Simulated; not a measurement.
# The substitutional impurity Rb_Zn in ZnO (P6_3mc) at charge −1, part 2 of 2

Aim: the structure, spin and electronic states of Rb_Zn in ZnO (P6_3mc) with charge −1. The model is a cell of 72 host atoms with 1 Zn taken out and 1 Rb put in.

Plane-wave PAW DFT, r2SCAN; relaxation and single points of a defect supercell at fixed charge in a uniform background.

So far: Starting point; Relaxing the atoms, r2SCAN.

## Step 2: Relaxing the atoms, r2SCAN (continued)

Level of this step: plane-wave PAW DFT, r2SCAN; relaxation of all atoms of a defect supercell at fixed charge in a uniform background; PAW set soft_1.

The steps of the relaxation:

| step | energy less that of the first step (eV) | largest force component (eV/Å) |
| --- | --- | --- |
| 1 | 0.0000 | 9.3787 |
| 2 | -5.3477 | 4.2389 |
| 3 | -7.6969 | 1.2549 |
| 4 | -8.1661 | 0.2660 |
| 5 | -8.2388 | 0.5280 |
| 6 | -8.2674 | 0.1490 |
| 7 | -8.2717 | 0.0168 |
| 8 | -8.2717 | 0.0168 |

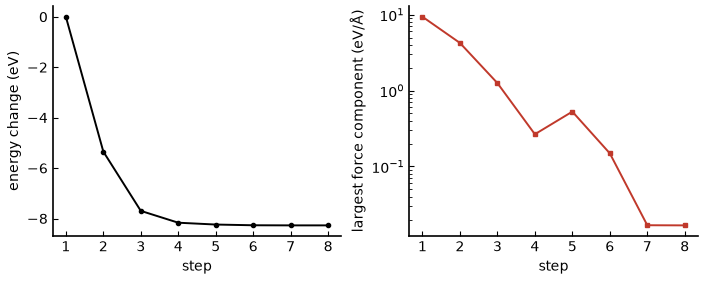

Energy and largest force along the relaxation.

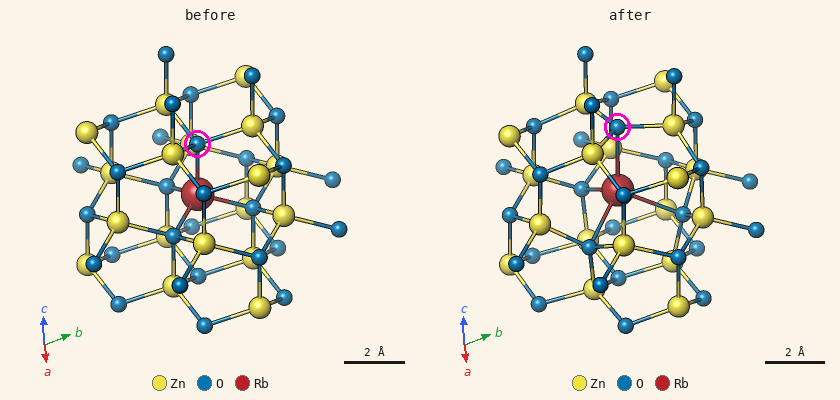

Before and after: the atoms that start within 5 Å of the centre. O40, which moves most, is ringed if it is among them.

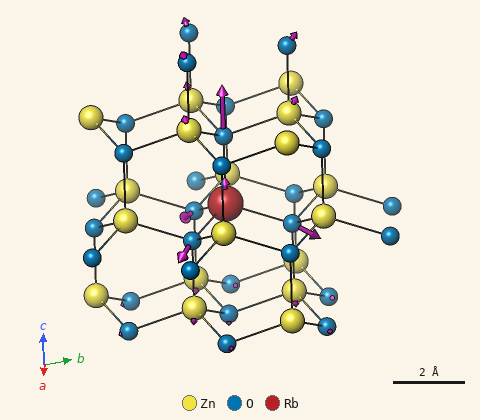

Displacements in the relaxation from the typed sites near the centre, exaggerated, the mean shift taken out; the longest in the cell stands for 0.80 Å.

The atoms that moved most (Å, from the sites as typed, ahead of the random displacement, the mean shift of all atoms taken out):

| atom | dx | dy | dz | length |
| --- | --- | --- | --- | --- |
| O40 | 0.003 | -0.001 | 0.796 | 0.796 |
| O11 | -0.331 | -0.189 | -0.224 | 0.442 |
| O43 | -0.003 | 0.381 | -0.223 | 0.441 |
| O35 | 0.324 | -0.188 | -0.221 | 0.435 |
| Rb38 | 0.000 | -0.001 | 0.228 | 0.228 |
| O15 | -0.092 | -0.048 | 0.140 | 0.174 |
| O47 | -0.005 | 0.103 | 0.140 | 0.174 |
| O39 | 0.086 | -0.049 | 0.139 | 0.171 |

The largest force component ends at 0.0168 eV/Å, within the tolerance of 0.02 eV/Å. The energy fell by 8.27 eV, counted from the randomly displaced start.

Neighbours of Rb38 at the end:

| atom | distance (Å) |
| --- | --- |
| O35 | 2.487 |
| O11 | 2.494 |
| O43 | 2.494 |
| O40 | 2.546 |
| Zn13 | 3.188 |
| Zn45 | 3.188 |
| Zn37 | 3.190 |
| Zn30 | 3.257 |
| Zn62 | 3.257 |
| Zn6 | 3.259 |
| Zn70 | 3.260 |
| Zn46 | 3.261 |
| Zn14 | 3.261 |

## Step 3: Single point on the relaxed structure

The relaxed structure is kept and the sampling changed to a 2×2×2 shifted mesh. This run also reports how far each state near the gap is spread.

The sampling is now a 2×2×2 shifted mesh.

Input file qm1.point/input.yaml:

```yaml
crystal:
  checkpoint: "../qm1.relax.run"
  host: checkpoint
total_charge: -1
basis:
  ecutwfc: 500
  xc_grid: 2
hamiltonian:
  xc: r2scan
  pseudopotentials: { kind: paw, paw: { folder: soft_1 } }
kpoints:
  mp_grid: { grid: [2, 2, 2], shift: [0.5, 0.5, 0.5] }
scf:
  occupations: { method: fermi_dirac, width: 0.01 }
  max_iter: 100
output:
  forces: true
  eigenvalues: true
  charged_corrections:
    epsilon: [5.3, 5.3, 5.34]
    static_epsilon: [10.07, 10.07, 10.93]
    defect_position: [0.444444, 0.555556, 0.500209]
  eigenstates: { localisation: true }
  populations: true
  band_densities: [{ bands: [v1, v1] }, { bands: [c1, c1] }]
  write_density: true
  write_potential: true
  volumetric_format: npy
  elf: true
checkpoint:
  read: "../qm1.relax.run"
  write: "../qm1.point.run"
  compress: false
  write_wavefunctions: false
  write_every: 100000
```

Command:

```
$ dft run input.yaml --threads 4 --pin off --max-ram 15073MiB --backend cpu --events-out ev --progress --plain --runs-dir out
```

Numbers of over 12 decimals in the logs are rounded to 6 here.

The program printed:

```text
[...]
crystal.checkpoint: the structure is that of <dir>, a `relax` run, at its step 8: its result, under r2scan at a charge of -1 e; 72 atoms read, 0 with a starting moment; crystal.structure_sha256 for this input is
[...]
Crystal: 72 atoms, lattice volume = 850.248 Å³
Basis set: ecut = 500 eV, 21561 PW (Γ), exchange–correlation on 144×144×160 points (8 copies of the dense FFT grid, shifted against one another)
Bands: 395, of which v1, the nominal top of the filled ones, is band 323 counted from 1 (322 counted from 0)
Symmetry: 1 space group operations
[...]
k-points: 4 of 8 (time reversal used)
[...]
SCF iter   7: F=-140159.186541 eV  HF=-140159.186541 eV  |F-HF|=3.61e-8  |Δ(HF+E_count)|=   1.33e-8  Δρ=3.00e-6  dr2=7.57e-8  dr2_τ=5.03e-9  ethr=1.55e-11  ⟨swp⟩=7.0  Hψ=10848  notcnv=0
SCF 1 converged in 7 iterations: F = -140159.186541 eV  dr2 = 7.57e-8
[...]
SCF converged after 7 iterations
Free energy (F): -140159.186541 eV
[...]
Internal energy: -140159.186541 eV  (E = F + TS)
E sigma→0 (E₀):  -140159.186541 eV
Fermi energy:    8.158340 eV
[...]
--- Forces (eV/Å), atoms counted from 1 ---
  atom   1  Zn    -0.01221897     0.00605368     0.01543355
  atom   2  Zn     0.00947896    -0.00174540     0.00096426
  [... 3 atoms left out ...]
  atom   6  Zn     0.00425349     0.01529565    -0.01213630
  [... 4 atoms left out ...]
  atom  11  O      0.02314171     0.00229391     0.00963636
  [... 18 atoms left out ...]
  atom  30  Zn     0.01237444    -0.00551591    -0.00522007
  [... 4 atoms left out ...]
  atom  35  O      0.00802088    -0.00160348    -0.02233089
  [... 2 atoms left out ...]
  atom  38  Rb    -0.02940148     0.01771308    -0.03420825
  [... 1 atom left out ...]
  atom  40  O     -0.00720596     0.00232542     0.03183250
  [... 2 atoms left out ...]
  atom  43  O      0.01365831    -0.02593410     0.00534303
  [... 2 atoms left out ...]
  atom  46  Zn     0.01208380     0.00341682    -0.00172087
  [... 15 atoms left out ...]
  atom  62  Zn     0.01078876    -0.01214497    -0.00044431
  [... 7 atoms left out ...]
  atom  70  Zn    -0.00847920    -0.00991606    -0.00747827
  [... 2 atoms left out ...]
  max |Σ_I F_I| component: 4.79e-3 eV/Å
[...]
F Makov-Payne    = n/a  (the rows are of the electrons' constant alone; dft place-levels tells what screens the charge)
[...]
--- Band table (eV) ---
[...]
[... further k-points left out ...]
--- Löwdin populations: 72 sites ---
  site symbol       q [e]
     0     Zn     10.5193
     1     Zn     10.5173
  [... 3 atoms left out ...]
     5     Zn     10.5142
  [... 4 atoms left out ...]
    10      O      7.3361
  [... 18 atoms left out ...]
    29     Zn     10.5138
  [... 4 atoms left out ...]
    34      O      7.3364
  [... 2 atoms left out ...]
    37     Rb      8.2157
  [... 1 atom left out ...]
    39      O      7.3307
  [... 2 atoms left out ...]
    42      O      7.3360
  [... 2 atoms left out ...]
    45     Zn     10.5138
  [... 15 atoms left out ...]
    61     Zn     10.5139
  [... 7 atoms left out ...]
    69     Zn     10.5143
  [... 2 atoms left out ...]
  spilling = 0.009343 (of n_electrons = 646.000000)
--- Band densities, each state counted as filled ---
  window                                       electrons  max residual (eV)  cut levels
  bands: [v1, v1]                               2.000000             1.8e-9           0
  bands: [c1, c1]                               2.000000             3.5e-5           0
```

It took 3.3 min on 4 threads of Arm Neoverse V1, shared host; peak memory 7.4 GiB; 13 min of CPU time.

Under r2SCAN at a 2×2×2 shifted mesh the largest force component on this structure is 0.03 eV/Å.

States next to the filling edge at the first k-point, on the run's own zero (eigenstates.tsv). The participation number counts the atoms that a state is spread over, of 72; bands count from 0.

| spin | band | energy (eV) | occupation | participation | largest share on | share |
| --- | --- | --- | --- | --- | --- | --- |
| both | 317 | 6.734 | 2.00 | 44.3 | O35 | 0.06 |
| both | 318 | 6.814 | 2.00 | 17.9 | O11 | 0.19 |
| both | 319 | 6.862 | 2.00 | 33.6 | O43 | 0.09 |
| both | 320 | 6.912 | 2.00 | 31.3 | O35 | 0.08 |
| both | 321 | 7.038 | 2.00 | 11.5 | O43 | 0.18 |
| both | 322 | 7.128 | 2.00 | 11.7 | O35 | 0.20 |
| both | 323 | 9.749 | 0.00 | 68.7 | O24 | 0.02 |
| both | 324 | 10.566 | 0.00 | 57.4 | Zn29 | 0.03 |
| both | 325 | 10.721 | 0.00 | 58.3 | Zn13 | 0.03 |
| both | 326 | 10.915 | 0.00 | 66.9 | O20 | 0.02 |
| both | 327 | 11.501 | 0.00 | 57.0 | O32 | 0.03 |

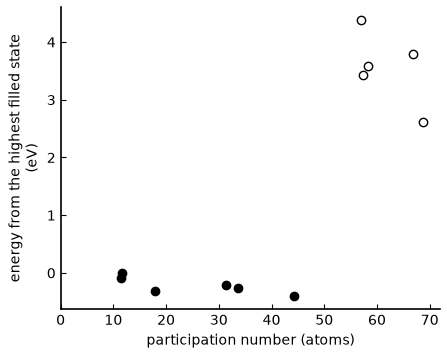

States next to the filling edge at the first k-point: energy against spread. Filled marks are occupied, open marks empty.

Under r2SCAN at the first k-point of a 2×2×2 shifted mesh, the highest filled state is spread over 12 of 72 atoms, and the lowest empty one, 2.62 eV above it, is spread over 69 of 72 atoms.

Valence electrons by atom (Löwdin), nearest atoms first, with the excess over far atoms of the same element, which can also hold differences between inequivalent host sites (the log counts sites from 0):

| atom | distance from the centre (Å) | electrons | excess |
| --- | --- | --- | --- |
| Rb38 | 0.22 | 8.216 | - |
| O35 | 2.40 | 7.336 | 0.012 |
| O11 | 2.41 | 7.336 | 0.012 |
| O43 | 2.41 | 7.336 | 0.012 |
| O40 | 2.77 | 7.331 | 0.006 |
| Zn62 | 3.25 | 10.514 | -0.006 |
| Zn30 | 3.25 | 10.514 | -0.006 |
| Zn70 | 3.25 | 10.514 | -0.005 |

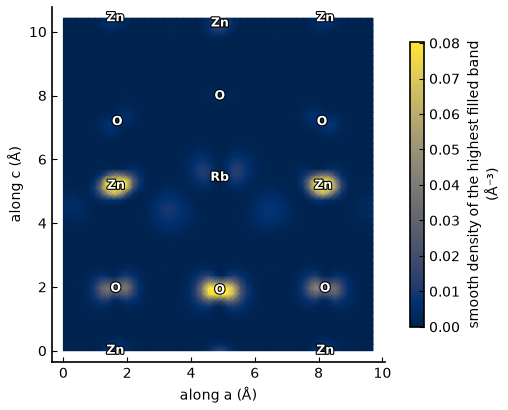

Smooth density of the highest filled band in the ac plane at fractional y = 0.556, through the centre, with atoms of Zn and O and Rb within 0.45 Å of it.

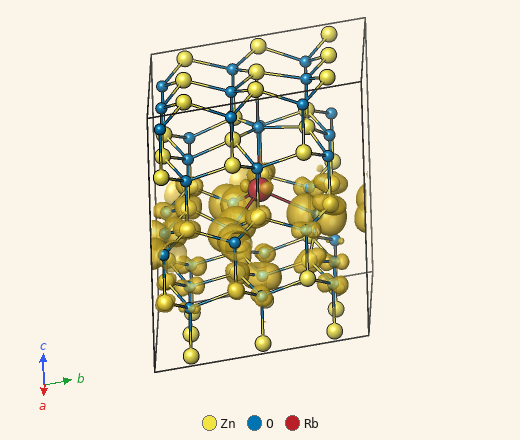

Surface of smooth density of the highest filled band = 0.014 Å⁻³, which holds about 70 % of the integral of its size.

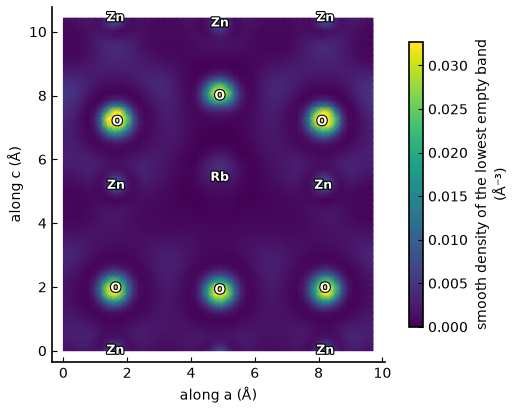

Smooth density of the lowest empty band in the ac plane at fractional y = 0.556, through the centre, with atoms of Zn and O and Rb within 0.45 Å of it.

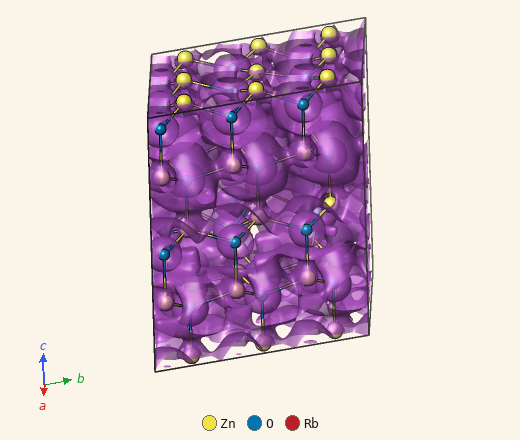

Surface of smooth density of the lowest empty band = 0.002 Å⁻³, which holds about 70 % of the integral of its size.

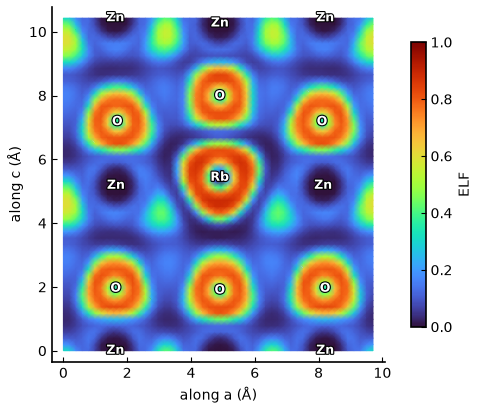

ELF in the ac plane at fractional y = 0.556, through the centre, with atoms of Zn and O and Rb within 0.45 Å of it. It is the smooth field of the valence electrons, not physical close to the nuclei.

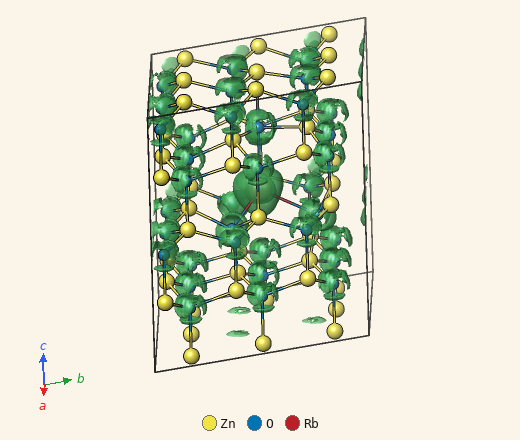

Surface of ELF = 0.81.

From the caveats of place-levels on the r2SCAN run of this state at a 2×2×2 shifted mesh, each cut to its opening words:

- charge −1: it parts from the run at its places by a charge that spreads by about 2.4 Å along one vector (1.5 Å or more is wide), by its potential at epsilon [5.3, 5.3, [...]
- charge −1: the far atoms show a dipole or second moment of the defect's charge, for which the correction takes or leaves out 0.061 eV: further moments aren't read, and [...]
- charge −1: its displacements don't fall off away from the defect: farther atoms stand 0.049 Å off the host's places

## Step 4: Summary of results

```
charge                                                                 : −1
total moment                                                           : none, the run has no spin polarisation
energy gained in the first finished relaxation of this state as set up : 8.27 eV, from the randomly displaced start
largest displacement from the ideal sites                              : 0.80 Å
neighbours of Rb38                                                     : O 2.49, O 2.49, O 2.49, O 2.55, Zn 3.19, Zn 3.19, Zn 3.19 Å
move of Rb38 off its site                                              : 0.23 Å
highest filled state at the first k-point                              : spread over 12 of 72 atoms
lowest empty state at the first k-point                                : 2.62 eV above it, spread over 69 of 72 atoms
```

**Reading.** At charge −1 the cell relaxes by 8.27 eV from its start (a figure that depends in part on that start) in its first finished relaxation; after the last one (r2SCAN) atoms stand up to 0.80 Å from the ideal sites; at the first k-point the highest filled state is spread over 12 of 72 atoms and the lowest empty one lies 2.62 eV above it. place-levels (r2SCAN) holds charge −1 at 0 μB, and puts (0/−1) at 0.20 eV above the valence top, with a gap of 1.23 eV. The energy fell by 8.272 eV from the randomly displaced start; against the sites as typed, O40 ends farthest off, by 0.80 Å, once the mean shift is taken out. Against a neutral run at the same places, place-levels reads the difference in charge as wide (2.42 Å where it is widest against the cell, wide from 1.46 Å); the carrier so read can be that of either run. Keep in mind: r2SCAN makes the gap too small and tends to spread out bound carriers.

[Logs are printed without paths, hosts, clocks, repeated set-up lines and the standing remarks that a program may print on its own settings, such as how far it seeks lower states.]

[Hosts, paths, dates, database ids (printed as entryN), source tags and the programs' standing remarks are cut or masked in the printed files.]

[A defect's name tells the site on which it was built; relaxed atoms can leave that site.]

[For some hosts the program warned that the k-mesh of the response run may be too coarse for force constants and the static dielectric constant; such warnings are not shown here.]
